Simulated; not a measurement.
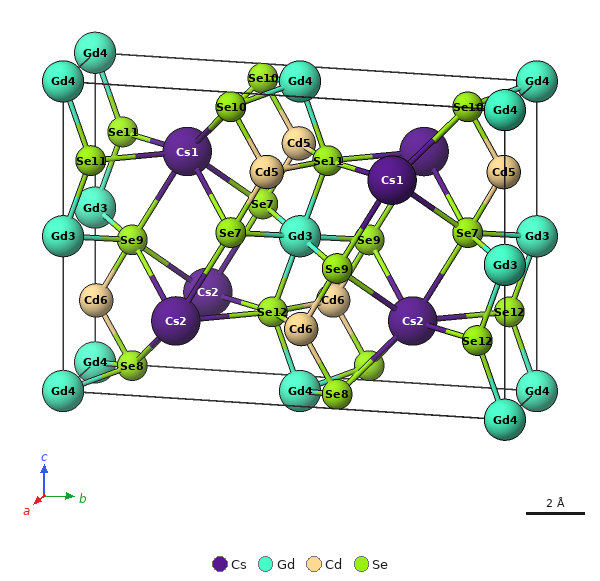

Figure 1. The input geometry (ball-and-stick view of the cell 2 times as large as that of the calculation, set on its symmetry axes, seen slightly off an axis; atoms are numbered from 1 in the order of the input). An atom can appear more than once, as a periodic image.

Single-point calculation, with input and output: CsGdCdSe3 (part 1 of 2)

System: CsGdCdSe3 (12 atoms in the cell).
Method: DFT, PBEsol, plane waves, PAW, spin-polarised.

The structure derives from an entry of the Crystallography Open Database. Figures and captions count atoms from 1; the log counts them from 0 in places.

**The input**
```yaml
crystal:
  lattice:
    - [2.1272108652, -7.9135231566, 0.0]
    - [2.1272108652, 7.9135231566, 0.0]
    - [0.0, 0.0, 11.0344551662]
  atoms:
    - { symbol: Cs, position: [0.2551656783, 0.7448343217, 0.75] }
    - { symbol: Cs, position: [0.7448343217, 0.2551656783, 0.25] }
    - { symbol: Gd, position: [0.0, 0.0, 0.5], spin: 7.58 }
    - { symbol: Gd, position: [0.0, 0.0, 0.0], spin: 7.58 }
    - { symbol: Cd, position: [0.5388560709, 0.4611439291, 0.75] }
    - { symbol: Cd, position: [0.4611439291, 0.5388560709, 0.25] }
    - { symbol: Se, position: [0.6203060037, 0.3796939963, 0.5468657908] }
    - { symbol: Se, position: [0.3796939963, 0.6203060037, 0.0468657908] }
    - { symbol: Se, position: [0.3796939963, 0.6203060037, 0.4531342092] }
    - { symbol: Se, position: [0.6203060037, 0.3796939963, 0.9531342092] }
    - { symbol: Se, position: [0.9375387707, 0.0624612293, 0.75] }
    - { symbol: Se, position: [0.0624612293, 0.9375387707, 0.25] }
basis:
  ecutwfc: "400 eV"
kpoints:
  mp_grid: { grid: [6, 6, 4] }
hamiltonian:
  xc: pbesol
scf:
  occupations: { method: gaussian, width: 0.02 }
  lower_state_search: "off"
output:
  forces: true
  eigenvalues: true
  stress: true
magnetization:
  spin_polarized: true
```

Command:
```bash
dft run input.yaml --threads 8 --pin off --max-ram 14336MiB --backend cpu --events-out ev --progress --plain --runs-dir out
```

**Log**
```
Warning: basis.ecutwfc = 400 eV is below the records' recommended 420 eV, and the density's cutoff is lower with it unless basis.ecutrho_ratio is high enough to keep the records' density cutoff: compare with a run at a higher cutoff
Engine: dft, aarch64-unknown-linux-gnu
Pseudopotentials: kind: paw
Pseudopotential: Cs, paw, valence charge 9, recommended cutoff 420 eV (normal), Cs.paw
Pseudopotential: Gd, paw, valence charge 18, recommended cutoff 420 eV (normal), Gd.paw
Pseudopotential: Cd, paw, valence charge 20, recommended cutoff 420 eV (normal), Cd.paw
Pseudopotential: Se, paw, valence charge 16, recommended cutoff 420 eV (normal), Se.paw
Functional definition: PBEsol
  exchange = pbesol_x
  correlation = pbesol_c
Crystal: 12 atoms, lattice volume = 371.502 Å³
Basis set: ecut = 400 eV, 6745 PW (Γ), exchange–correlation on 108×108×144 points (8 copies of the dense FFT grid, shifted against one another)
Bands: 124, of which v1, the nominal top of the filled ones, is band 95 counted from 1 (94 counted from 0)
Symmetry: 8 space group operations
Space group: Cmcm (ITA 63), of the structure as read, at distance tolerance 7.2e-5 Å
Magnetic group: BNS 63.457 (UNI 555), of the structure as read, at distance tolerance 7.2e-5 Å
k-points: 39 of 144
Non-local potential: Cs, projectors of the file, l = 0: 3, l = 1: 2, l = 2: 2, l = 3: 2
Non-local potential: Gd, projectors of the file, l = 0: 3, l = 1: 2, l = 2: 2, l = 3: 3
Non-local potential: Cd, projectors of the file, l = 0: 3, l = 1: 2, l = 2: 2, l = 3: 1
Non-local potential: Se, projectors of the file, l = 0: 2, l = 1: 2, l = 2: 3, l = 3: 1
PAW form: soft (Blöchl's): semilocal exchange-correlation on the pseudo side does not see the compensation charge
PAW frozen core: Cs, regenerated for the run's functional, and the local potential with it (the file was generated under x = pbe(κ = 0.804, μ = 0.2195149727645171), c = pbe(β = 0.06672455060314922))
PAW frozen core: Gd, regenerated for the run's functional, and the local potential with it (the file was generated under x = pbe(κ = 0.804, μ = 0.2195149727645171), c = pbe(β = 0.06672455060314922))
PAW frozen core: Cd, regenerated for the run's functional, and the local potential with it (the file was generated under x = pbe(κ = 0.804, μ = 0.2195149727645171), c = pbe(β = 0.06672455060314922))
PAW frozen core: Se, regenerated for the run's functional, and the local potential with it (the file was generated under x = pbe(κ = 0.804, μ = 0.2195149727645171), c = pbe(β = 0.06672455060314922))
PAW one-centre angular grid: Cs, 194 points (default); XC on 64 Gauss nodes
PAW one-centre angular grid: Gd, 590 points (default); XC on 64 Gauss nodes
PAW one-centre angular grid: Cd, 590 points (default); XC on 64 Gauss nodes
PAW one-centre angular grid: Se, 590 points (default); XC on 64 Gauss nodes
Initial density: superposition of atomic densities (chi_scale 0.1, normalization cell, long waves kept (reshape's long-wave potential 0.02 eV rms))
Starting moments: Σ|m| = 15.16 μB on 2 of 12 sites
Initial wavefunctions: pseudopotential atomic-orbital guess
Functional: x = pbesol(κ = 0.804, μ = 0.12345679012345678), c = pbesol(β = 0.046)
SCF iter   1: F=—  HF=-78596.679721 eV  |F-HF|=—  |Δ(HF+E_count)|=         —  Δρ=3.60e-1 (↑1.13e-1 ↓3.60e-1)  dr2=1.11e3  dr2_m=6.10e1  M=1.806 μB ∫|m|=1.907 μB  β_m=0.02  ethr=3.10e-3  ⟨swp⟩=6.0  Hψ=33790  notcnv=0  defer=97
Mixer restart at iter 1: flushing history
preconditioner: auto → Kerker (q_TF=auto, 2.440 Å⁻¹)  [metal: Δε(μ)=0.004 eV  Ē_g=9.212 eV  σ=0.020 eV  W_gap=0.12  n_scr=90 (ndim 8)  ℏωp=18.7 eV  f_vac=0.069  D(μ)=11.56/eV (n_scr^D=84)]
spin=Collinear: Kerker preconditioning applied to the charge; magnetization (m = ρ↑ − ρ↓) channel mixes plain (no charge-response kernel on spin).
SCF iter   2: F=—  HF=-78570.220026 eV  |F-HF|=—  |Δ(HF+E_count)|=    2.65e1  Δρ=3.21e-1 (↑1.06e-1 ↓3.21e-1)  dr2=9.17e2  dr2_m=4.79e1  M=2.303 μB ∫|m|=2.385 μB  β_m=0.03  ethr=3.10e-3  ⟨swp⟩=3.0  Hψ=16796  notcnv=0  defer=1404
Mixer restart at iter 2: flushing history
SCF iter   3: F=—  HF=-78557.070595 eV  |F-HF|=—  |Δ(HF+E_count)|=    1.31e1  Δρ=9.44e-2 (↑9.44e-2 ↓8.46e-2)  dr2=2.37e1  dr2_m=2.53e1  M=13.649 μB ∫|m|=13.667 μB  β_m=1.00  ethr=3.10e-3  ⟨swp⟩=3.4  Hψ=16968  notcnv=0  defer=1420
SCF iter   4: F=—  HF=-78558.942248 eV  |F-HF|=—  |Δ(HF+E_count)|=    1.87e0  Δρ=3.00e-1 (↑4.53e-2 ↓3.00e-1)  dr2=5.95e2  dr2_m=6.06e1  M=3.444 μB ∫|m|=3.778 μB  β_m=0.03  ethr=3.10e-3  ⟨swp⟩=3.1  Hψ=18797  notcnv=0  defer=1376
Mixer restart at iter 4: flushing history
SCF iter   5: F=—  HF=-78552.598237 eV  |F-HF|=—  |Δ(HF+E_count)|=    6.34e0  Δρ=4.20e-2 (↑3.23e-2 ↓4.20e-2)  dr2=5.57e0  dr2_m=3.97e0  M=14.000 μB ∫|m|=14.012 μB  β_m=0.16  ethr=3.10e-3  ⟨swp⟩=3.6  Hψ=15697  notcnv=0  defer=1441
Mixer restart at iter 5: flushing history
SCF iter   6: F=—  HF=-78552.400316 eV  |F-HF|=—  |Δ(HF+E_count)|=   1.98e-1  Δρ=3.63e-2 (↑2.81e-2 ↓3.63e-2)  dr2=5.26e0  dr2_m=2.85e0  M=14.000 μB ∫|m|=14.011 μB  β_m=0.26  ethr=2.93e-3  ⟨swp⟩=2.1  Hψ=11848  notcnv=0  defer=1361
Mixer restart at iter 6: flushing history
SCF iter   7: F=—  HF=-78552.312562 eV  |F-HF|=—  |Δ(HF+E_count)|=   8.78e-2  Δρ=2.88e-2 (↑2.27e-2 ↓2.88e-2)  dr2=4.71e0  dr2_m=1.66e0  M=14.000 μB ∫|m|=14.011 μB  β_m=0.42  ethr=2.77e-3  ⟨swp⟩=1.5  Hψ=8850  notcnv=0  defer=1361
Mixer restart at iter 7: flushing history
SCF iter   8: F=—  HF=-78552.587037 eV  |F-HF|=—  |Δ(HF+E_count)|=   2.74e-1  Δρ=2.06e-2 (↑1.63e-2 ↓2.06e-2)  dr2=3.83e0  dr2_m=6.69e-1  M=14.000 μB ∫|m|=14.012 μB  β_m=0.69  ethr=2.48e-3  ⟨swp⟩=1.5  Hψ=8850  notcnv=0  defer=1361
Mixer restart at iter 8: flushing history
SCF iter   9: F=—  HF=-78553.579386 eV  |F-HF|=—  |Δ(HF+E_count)|=   9.92e-1  Δρ=1.34e-2 (↑1.08e-2 ↓1.34e-2)  dr2=2.63e0  dr2_m=1.44e-1  M=14.000 μB ∫|m|=14.013 μB  β_m=0.30  ethr=2.02e-3  ⟨swp⟩=2.2  Hψ=10721  notcnv=0  defer=1336
Mixer restart at iter 9: flushing history
spin-set hold released at iteration 9 (site moments contracting): the magnetisation degrees of freedom join the quasi-Newton model from the next iteration; the mixer history was flushed
SCF iter  10: F=—  HF=-78555.558523 eV  |F-HF|=—  |Δ(HF+E_count)|=    1.98e0  Δρ=1.18e-2 (↑8.38e-3 ↓1.18e-2)  dr2=1.57e0  dr2_m=1.26e-1  M=14.000 μB ∫|m|=14.019 μB  β_m=0.65  ethr=1.39e-3  ⟨swp⟩=2.3  Hψ=12430  notcnv=0  defer=1336
SCF iter  11: F=—  HF=-78557.450936 eV  |F-HF|=—  |Δ(HF+E_count)|=    1.89e0  Δρ=1.83e-3 (↑1.79e-3 ↓1.83e-3)  dr2=1.92e-1  dr2_m=1.93e-4  M=14.000 μB ∫|m|=14.074 μB  β_m=0.76  ethr=8.25e-4  ⟨swp⟩=3.2  Hψ=15355  notcnv=0  defer=1325
SCF iter  12: F=—  HF=-78557.433643 eV  |F-HF|=—  |Δ(HF+E_count)|=   1.73e-2  Δρ=2.72e-3 (↑1.85e-3 ↓2.72e-3)  dr2=1.67e-1  dr2_m=1.05e-3  M=14.000 μB ∫|m|=14.112 μB  β_m=0.68  ethr=1.01e-4  ⟨swp⟩=3.7  Hψ=16433  notcnv=0  defer=1283
SCF iter  13: F=—  HF=-78557.401852 eV  |F-HF|=—  |Δ(HF+E_count)|=   3.18e-2  Δρ=9.85e-4 (↑9.49e-4 ↓9.85e-4)  dr2=6.68e-2  dr2_m=2.67e-5  M=14.000 μB ∫|m|=14.068 μB  β_m=0.80  ethr=8.77e-5  ⟨swp⟩=3.0  Hψ=14604  notcnv=0  defer=1283
SCF iter  14: F=—  HF=-78557.386521 eV  |F-HF|=—  |Δ(HF+E_count)|=   1.53e-2  Δρ=6.51e-4 (↑4.13e-4 ↓6.51e-4)  dr2=1.66e-2  dr2_m=1.90e-4  M=14.000 μB ∫|m|=14.067 μB  β_m=0.90  ethr=3.52e-5  ⟨swp⟩=2.9  Hψ=13945  notcnv=0  defer=1280
preconditioner: auto → Resta (q_TF=auto, 2.440 Å⁻¹)  ε∞=4.5  [insulator: Δε(μ)=1.261 eV  Ē_g=10.246 eV  σ=0.020 eV  W_gap=1.00  n_scr=90 (ndim 8)  ℏωp=19.3 eV  f_vac=0.105  D(μ)=0.00/eV (n_scr^D=0)  ε∞_Penn≈4.5]
spin=Collinear: Resta preconditioning applied to the charge; magnetization (m = ρ↑ − ρ↓) channel mixes plain (no charge-response kernel on spin).
SCF iter  15: F=—  HF=-78557.382372 eV  |F-HF|=—  |Δ(HF+E_count)|=   4.15e-3  Δρ=1.87e-4 (↑1.77e-4 ↓1.87e-4)  dr2=9.18e-4  dr2_m=3.54e-6  M=14.000 μB ∫|m|=14.065 μB  β_m=0.82  ethr=8.73e-6  ⟨swp⟩=2.7  Hψ=14409  notcnv=0  defer=1275
SCF iter  16: F=—  HF=-78557.382020 eV  |F-HF|=—  |Δ(HF+E_count)|=   3.52e-4  Δρ=1.95e-4 (↑8.64e-5 ↓1.95e-4)  dr2=3.56e-4  dr2_m=1.54e-5  M=14.000 μB ∫|m|=14.070 μB  β_m=0.91  ethr=4.83e-7  ⟨swp⟩=2.0  Hψ=16181  notcnv=0  defer=1276
SCF iter  17: F=—  HF=-78557.382070 eV  |F-HF|=—  |Δ(HF+E_count)|=   5.04e-5  Δρ=4.22e-5 (↑4.02e-5 ↓4.22e-5)  dr2=2.85e-5  dr2_m=1.43e-6  M=14.000 μB ∫|m|=14.070 μB  β_m=0.90  ethr=1.88e-7  ⟨swp⟩=2.0  Hψ=15182  notcnv=0  defer=1276
SCF iter  18: F=—  HF=-78557.382392 eV  |F-HF|=—  |Δ(HF+E_count)|=   3.22e-4  Δρ=2.43e-5 (↑1.21e-5 ↓2.43e-5)  dr2=4.97e-6  dr2_m=3.03e-7  M=14.000 μB ∫|m|=14.070 μB  β_m=0.95  ethr=1.50e-8  ⟨swp⟩=2.0  Hψ=15338  notcnv=0  defer=1276
SCF iter  19: F=—  HF=-78557.382395 eV  |F-HF|=—  |Δ(HF+E_count)|=   2.73e-6  Δρ=1.04e-5 (↑6.72e-6 ↓1.04e-5)  dr2=1.20e-6  dr2_m=4.91e-8  M=14.000 μB ∫|m|=14.070 μB  β_m=0.88  ethr=2.62e-9  ⟨swp⟩=2.0  Hψ=15650  notcnv=0  defer=1276
iter 20 met the thresholds in force, and the SCF goes on: an eigenvalue changes by 1.17 meV, over its tolerance of 0.50 meV (output.eigenvalues, Limitations)
SCF iter  20: F=-78557.382395 eV  HF=-78557.382395 eV  |F-HF|=2.65e-8  |Δ(HF+E_count)|=   1.37e-7  Δρ=1.97e-6 (↑1.90e-6 ↓1.97e-6)  dr2=8.02e-8  dr2_m=2.00e-10  M=14.000 μB ∫|m|=14.070 μB  β_m=0.86  ethr=5.26e-11  ⟨swp⟩=12.0  Hψ=55373  notcnv=0
iter 21 met the thresholds in force, and the SCF goes on: an eigenvalue changes by 0.57 meV, over its tolerance of 0.50 meV (output.eigenvalues, Limitations)
SCF iter  21: F=-78557.382395 eV  HF=-78557.382395 eV  |F-HF|=4.45e-9  |Δ(HF+E_count)|=   6.14e-8  Δρ=1.47e-6 (↑7.17e-7 ↓1.47e-6)  dr2=2.50e-8  dr2_m=9.03e-10  M=14.000 μB ∫|m|=14.070 μB  β_m=1.00  ethr=4.22e-11  ⟨swp⟩=3.0  Hψ=28440  notcnv=0
Mixer restart at iter 21: flushing history
SCF iter  22: F=-78557.382395 eV  HF=-78557.382395 eV  |F-HF|=2.80e-7  |Δ(HF+E_count)|=   6.63e-8  Δρ=3.85e-6 (↑1.80e-6 ↓3.85e-6)  dr2=2.45e-7  dr2_m=4.02e-9  M=14.000 μB ∫|m|=14.070 μB  β_m=1.00  ethr=1.32e-11  ⟨swp⟩=2.5  Hψ=15438  notcnv=0  κ⁻¹=1.0e0(r=1)
SCF iter  23: F=-78557.382395 eV  HF=-78557.382395 eV  |F-HF|=1.14e-8  |Δ(HF+E_count)|=   5.20e-8  Δρ=7.71e-7 (↑3.69e-7 ↓7.71e-7)  dr2=1.08e-8  dr2_m=1.94e-10  M=14.000 μB ∫|m|=14.070 μB  ethr=1.32e-11  ⟨swp⟩=3.0  Hψ=31909  notcnv=0
SCF 1 converged in 23 iterations: F = -78557.382395 eV  dr2 = 1.08e-8
  greatest PAW one-centre occupation: 1.000 electrons in one spin orbital (limit 2), on the Cd atom at site 5 (counted from 0), in its partial waves of l = 0
```

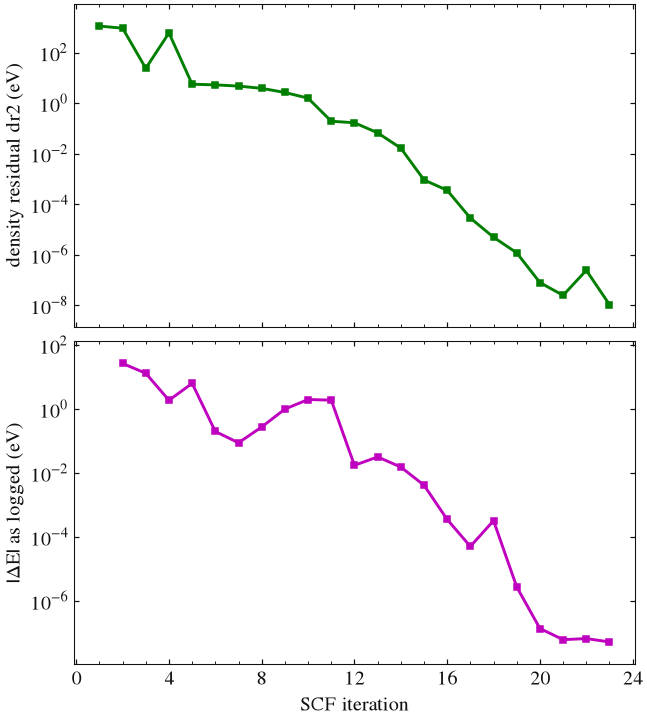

Figure 2. Convergence of the self-consistent field: density residual dr2 and size of the energy change against the SCF iteration. The residual falls unevenly and jumps up by a factor of two or more 2 times on the way down.

```
SCF converged after 23 iterations
an eigenvalue changed by more than its tolerance at an iteration that met the thresholds in force, so the SCF went on 2 times, its first undamped step at iteration 21: the last check found none over its tolerance
Magnetization: 14.0000 μB (102.0000 up, 88.0000 down)
Absolute magnetization: 14.0706 μB (∫|ρ↑−ρ↓|, with the PAW one-centre terms)
Spin contamination: 0.0222 ħ² per cell (⟨S²⟩ above its minimum at these occupations)
Per-site moments (μB) at R_I (Å): [(0.0001656433421813033, 1.4790577982546118), (0.00016564334218148683, 1.4790577982546118), (6.891746163009588, 1.196819683864833), (6.8917461630095875, 1.196819683864833), (0.0012957065591248037, 1.066615330359398), (0.0012957065591241716, 1.0666153303593982), (-0.0004538780067258517, 1.066615330359398), (-0.0004538780067246071, 1.0666153303593982), (-0.0004538780067247547, 1.0666153303593982), (-0.0004538780067250405, 1.0666153303593984), (-0.000389685382296081, 1.0988623898095216), (-0.00038968538229582674, 1.0988623898095216)]
```
